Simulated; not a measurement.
# LuCuTe2: complex band structure, part 3 of 3

Wanted: the complex bands of LuCuTe2 across its gap.

PBE DFT, plane waves, PAW files (the session's first sound run).

So far, gap on path (eV): step 2 (the bulk crystal and its band edges, PBE) 0.308; step 7 (PBE norm-conserving, cutoff 1360.57 eV) 0.311.

### Step 9. A repeat with changed settings

This step: PBE DFT, plane waves, PAW files; complex bands by layer matching along the plane's normal; changed: kpoints.mp_grid.grid = [0, 4, 6], scf.max_iter = 100.

This run repeats an earlier one, its twin (the complex run, plane (100)), with two settings changed (kpoints.mp_grid.grid, scf.max_iter; files written aside). The setting was drawn as a possible misstep, on purpose. Where the input is shown as a difference, that is against the step before, not the twin.

input.yaml

```yaml
crystal:
  lattice:
    - [4.2182336522, 0.0, 0.0]
    - [0.0, 6.636499, 0.0]
    - [-2.1091168261, 0.0, 3.6530975019]
  atoms:
    - { symbol: Lu, position: [0.0, 0.0, 0.0] }
    - { symbol: Cu, position: [0.0, 0.5, 0.0] }
    - { symbol: Te, position: [0.6666666667, 0.727747, 0.3333333333] }
    - { symbol: Te, position: [0.3333333333, 0.272253, 0.6666666667] }
kpoints:
  mp_grid: { grid: [0, 4, 6] }
scf:
  occupations: { method: fixed }
  max_iter: 100
hamiltonian:
  xc: pbe
output:
  eigenvalues: true
  transmission:
    leads: [[0, 0]]
    kpoints: [[0.0, 0.0], [0.0, -0.3698], [0.4818, -0.3698]]
    e_range: [-1.0, 1.31]
    de: 0.06
```

On the command line:

```sh
dft run input.yaml --threads 2 --pin off --max-ram 4096MiB --backend cpu --events-out ev --progress --plain --runs-dir out
```

Numbers of over 12 decimals in the logs are rounded to 6 here.

The log of the run:

```text
Error: invalid value for `kpoints.mp_grid.grid`: each dimension must be in 1..=255
```

It took 0.16 s on 2 threads of Arm Neoverse N1, shared host; peak memory 0.08 GiB.

The program refused the input before any cycle.

The program's message: “Error: invalid value for `kpoints.mp_grid.grid`: each dimension must be in 1..=255”

The change that led to it: kpoints.mp_grid.grid = [0, 4, 6].

### Step 10. A repeat with changed settings

This step: PBE DFT, plane waves, PAW files; complex bands by layer matching along the plane's normal; changed: scf.algorithm = "direct_min", scf.mixing.algorithm = "anderson", scf.mixing.beta = 0.2, scf.mixing.ndim = 4, hamiltonian.xc = "rpbe".

This run repeats an earlier one, its twin (the complex run, plane (100)), with five settings changed (hamiltonian.xc, scf.algorithm, scf.mixing.algorithm, scf.mixing.beta, scf.mixing.ndim; files written aside). It is meant to test how the run responds to these settings. Where the input is shown as a difference, that is against the step before, not the twin.

input.yaml: that of step 9 with these lines changed.

```diff
@@ -11,8 +11,9 @@
 kpoints:
-  mp_grid: { grid: [0, 4, 6] }
+  mp_grid: { grid: [6, 4, 6] }
 scf:
   occupations: { method: fixed }
-  max_iter: 100
+  algorithm: direct_min
+  mixing: { algorithm: anderson, beta: 0.2, ndim: 4 }
 hamiltonian:
-  xc: pbe
+  xc: rpbe
 output:
```

The log of the run:

```text
[...]
davidson cushion auto → on  (no smearing: the cushion is to keep the highest requested band from converging to the state above it; pin scf.eigensolver.cushion to override)
Crystal: 4 atoms, lattice volume = 102.266 Å³
Basis set: ecut = 420 eV, 1949 PW (Γ)
Bands: 46, of which v1, the nominal top of the filled ones, is band 38 counted from 1 (37 counted from 0)
Symmetry: 12 space group operations
[...]
k-points: 24 of 144
[...]
SCF iter   1: F=—  HF=-35355.697307 eV  |F-HF|=—  |Δ(HF+E_count)|=         —  Δρ=6.69e-3  dr2=3.98e-2  ethr=1.77e-3  ⟨swp⟩=7.7  Hψ=4807  notcnv=0
[...]
SCF iter   5: F=-35355.693559 eV  HF=-35355.693559 eV  |F-HF|=5.50e-8  |Δ(HF+E_count)|=   6.71e-7  Δρ=5.90e-6  dr2=2.84e-8  ethr=5.29e-9  ⟨swp⟩=3.8  Hψ=3209  notcnv=0
SCF 1 converged in 5 iterations: F = -35355.693559 eV  dr2 = 2.84e-8
[...]
transmission: 6 of 18 steps passed
transmission: 12 of 18 steps passed
transmission: 18 of 18 steps passed
SCF converged after 5 iterations
Stability not checked: this state was not tested for a lower state beside it, because a direct minimisation reached the state, and no test of it is asked (direct_minimisation; see scf.lower_state_search)
Free energy (F): -35355.693559 eV
[...]
Internal energy: -35355.693559 eV  (E = F + TS)
E sigma→0 (E₀):  -35355.693559 eV
Fermi energy:    12.098276 eV
[...]
--- Band table (eV; the first three rows and the last of 24) ---
  k-point 0: bands = [... 34 lower, 10.9126, 11.3173, 11.3173, 11.7487, 13.7218, 14.1046, 14.1046, 14.3360, ... 4 higher]
  k-point 1: bands = [... 34 lower, 10.3379, 10.6618, 11.2531, 11.8145, 13.4519, 14.3669, 14.4174, 15.2571, ... 4 higher]
  k-point 2: bands = [... 34 lower, 10.0777, 10.2171, 11.0976, 11.1684, 12.7424, 14.8959, 14.9561, 15.4815, ... 4 higher]
  k-point 23: bands = [... 34 lower, 10.0614, 10.0614, 11.1046, 11.1046, 14.1643, 14.3342, 14.3342, 15.5260, ... 4 higher]
--- Transmission ---
  basis      : 245 plane waves across, 6 finite elements along
  points     : 3, as listed
[...]
crystal 0  : Te2Lu1Cu1, at the sites [0, 0], period 3.6531 Å: whole cells are its period
[...]
channels       : 0.000000e0 a spin
[...]
slowest decay  : 0.0798 /Å at (0.0000, -0.3698)
```

The job ended after 3 min (2 threads; peak memory 0.69 GiB; 3.5 min of CPU time).

Numbers from this step:

```yaml
free_energy: -35355.6936 eV
fermi_energy: 12.10 eV
gap_on_the_k_mesh: 0.3789 eV
level_to_which_the_leads_are_filled: 0.1894 eV from the Fermi level
decay_constant_at_the_filling_level_zone_centre: 0.1291 Å⁻¹
decay_constant_at_the_filling_level_slowest_listed_point: 0.0798 Å⁻¹
```

K parallel (0, 0); values up to 1.5 1/Å, a degenerate pair printed once or twice; energies at which all values exceed this have no row. Table of Im kz of the slowest decaying states by energy, zero at the highest filled level on the SCF mesh:

```tsv
energy (eV)	decay 1 (Å⁻¹)	decay 2 (Å⁻¹)	decay 3 (Å⁻¹)	decay 4 (Å⁻¹)
-1.0000	0.0872	0.225	0.250	0.475
-0.7600	0.0269	0.111	0.117	0.418
-0.5200	0.0929	0.272	0.438	0.491
-0.2200	0.0450	0.110	0.320	0.416
0.0200	0.124	0.179	0.339	0.396
0.2600	0.130	0.235	0.347	0.359
0.5000	0.131	0.265	0.348	0.383
0.7400	0.128	0.280	0.342	0.354
0.9800	0.118	0.283	0.330	0.330
1.2200	0.101	0.279	0.304	0.309
```

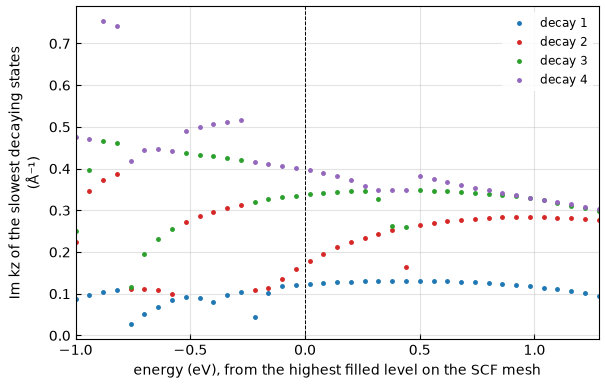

Im kz of the slowest decaying states, plotted against energy.

K parallel (0, 0). The Re kz of states that move upwards by energy, zero at the highest filled level on the SCF mesh:

```tsv
energy (eV)	channel 1 (Å⁻¹)	channel 2 (Å⁻¹)	channel 3 (Å⁻¹)
-1.0000	-0.573	-0.0927	-
-0.7600	-0.496	-	-
-0.5200	-0.411	-	-
-0.2200	-	-	-
0.0200	-	-	-
0.2600	-	-	-
0.5000	-0.759	-	-
0.7400	-0.511	-	-
0.9800	-0.406	-	-
1.2200	-0.327	-	-
```

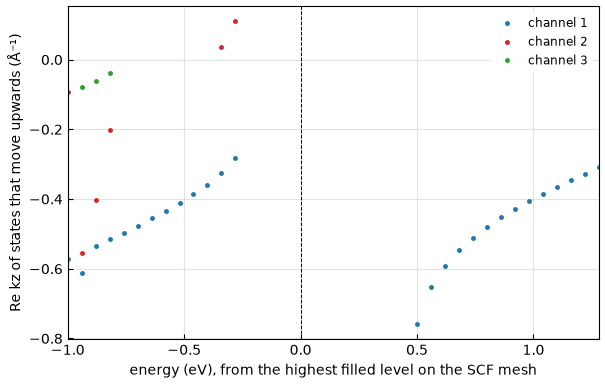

Re kz of states that move upwards against energy.

K parallel (0, -0.3698); values up to 1.5 1/Å, a degenerate pair printed once or twice; energies at which all values exceed this have no row. The Im kz of the slowest decaying states by energy, zero at the highest filled level on the SCF mesh:

```tsv
energy (eV)	decay 1 (Å⁻¹)	decay 2 (Å⁻¹)	decay 3 (Å⁻¹)	decay 4 (Å⁻¹)
-1.0000	0.196	0.205	0.304	0.371
-0.7600	0.240	0.292	0.342	0.604
-0.5200	0.273	0.291	0.333	0.549
-0.2200	0.147	0.312	0.324	0.465
0.0200	0.0507	0.0779	0.166	0.344
0.2600	0.0855	0.139	0.154	0.266
0.5000	0.0981	0.182	0.291	0.294
0.7400	0.0975	0.189	0.246	0.351
0.9800	0.0826	0.182	0.213	0.349
1.2200	0.0280	0.160	0.170	0.328
```

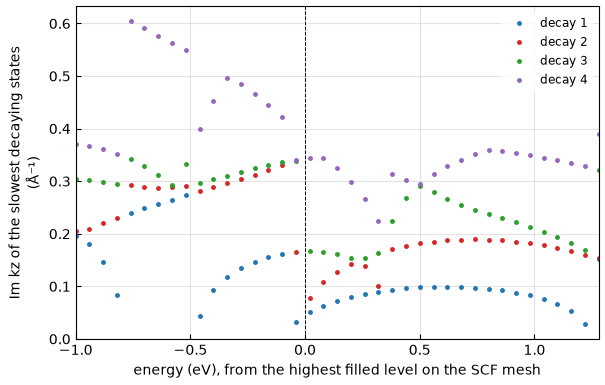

Im kz of the slowest decaying states against energy.

K parallel (0, -0.3698). The Re kz of states that move upwards by energy, zero at the highest filled level on the SCF mesh:

```tsv
energy (eV)	channel 1 (Å⁻¹)	channel 2 (Å⁻¹)	channel 3 (Å⁻¹)
-1.000	-0.202	0.759	-
-0.880	-0.176	0.797	-
-0.760	-0.154	0.570	0.837
-0.580	-0.811	-0.764	-0.121
-0.460	-0.445	-0.0985	-
-0.340	-0.330	-0.0750	-
-0.220	-0.247	-0.0481	-
-0.040	-0.0885	-	-
0.020	-	-	-
0.080	-	-	-
0.200	-	-	-
0.320	-	-	-
0.500	-0.691	-	-
0.620	-0.617	-	-
0.740	-0.540	-	-
0.860	-0.471	-	-
1.040	-0.382	-	-
1.160	-0.327	-	-
1.280	-0.269	0.0396	-
```

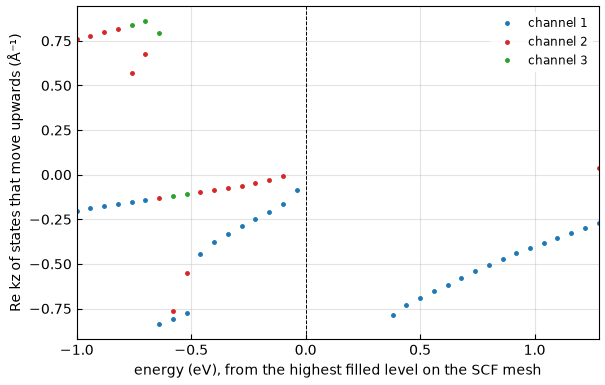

Re kz of states that move upwards, plotted against energy.

K parallel (0.4818, -0.3698); values up to 1.5 1/Å, a degenerate pair printed once or twice; energies at which all values exceed this have no row. The Im kz of the slowest decaying states by energy, zero at the highest filled level on the SCF mesh:

```tsv
energy (eV)	decay 1 (Å⁻¹)	decay 2 (Å⁻¹)	decay 3 (Å⁻¹)	decay 4 (Å⁻¹)
-1.0000	0.0369	0.0443	0.304	0.307
-0.7600	0.292	0.295	0.796	0.808
-0.5200	0.0675	0.0695	0.0799	0.134
-0.2200	0.121	0.124	0.201	0.220
0.0200	0.117	0.118	0.241	0.242
0.2600	0.0704	0.0745	0.225	0.242
0.5000	0.211	0.228	0.270	0.274
0.7400	0.195	0.212	0.272	0.277
0.9800	0.174	0.192	0.271	0.274
1.2200	0.143	0.163	0.265	0.267
```

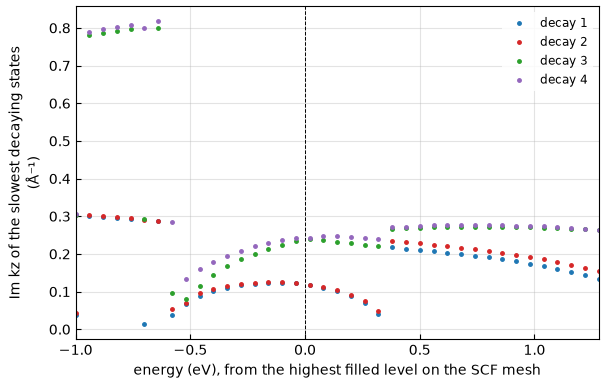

Im kz of the slowest decaying states, plotted against energy.

K parallel (0.4818, -0.3698). Table of Re kz of states that move upwards by energy, zero at the highest filled level on the SCF mesh:

```tsv
energy (eV)	channel 1 (Å⁻¹)	channel 2 (Å⁻¹)	channel 3 (Å⁻¹)	channel 4 (Å⁻¹)
-1.0000	-0.626	0.208	-	-
-0.7600	-0.740	-0.523	0.0987	0.300
-0.5200	-	-	-	-
-0.2200	-	-	-	-
0.0200	-	-	-	-
0.2600	-	-	-	-
0.5000	-0.314	0.521	-	-
0.7400	-0.244	0.598	-	-
0.9800	-0.185	0.660	-	-
1.2200	-0.131	0.717	-	-
```

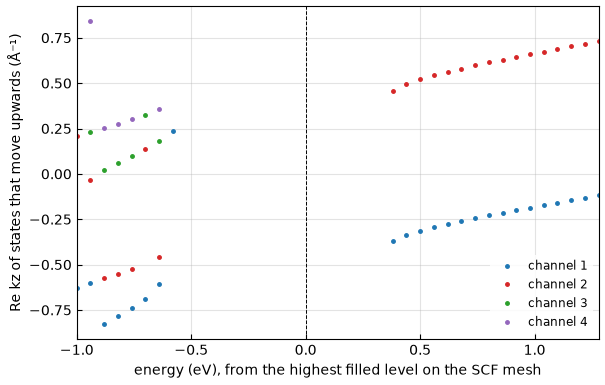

Re kz of states that move upwards against energy.

The least decay constant is 0.0798 Å⁻¹ against 0.071 Å⁻¹ in the twin: a change of +12 %.

### Step 11. Results

- band gap: 0.308 eV
- least decay constant at mid-gap, normal to (100): 0.071 Å⁻¹
- least decay constant at mid-gap, normal to (001): 0.101 Å⁻¹
- least decay constant on a mesh, normal to (100): 0.0572 Å⁻¹
- least decay constant on a mesh, normal to (001): 0.101 Å⁻¹

In words: With PBE, the slowest decay at the wavevectors tried is κ = 0.071 Å⁻¹, normal to (100). Through such a film the transmission near mid-gap falls as exp(−2κd), a factor of ten every 16 Å. The decay depends on direction: 1.4 times faster normal to (001). A free electron under a barrier of half the gap would need a mass of 0.12 mₑ to decay at this rate. The slowest decay isn't at the zone centre. The mesh normal to (100) finds a slower decay than the listed points did, 0.0572 Å⁻¹. A semilocal functional narrows gaps, while spin-orbit coupling, left out here, narrows them in compounds of heavy elements, so the error in κ can go either way.

[Logs are printed without paths, hosts, clocks, repeated set-up lines and the standing remarks that a program may print on its own settings, such as how far it seeks lower states.]

[Hosts, paths, dates, database ids (printed as entryN), source tags and the programs' standing remarks are cut or masked in the printed files.]
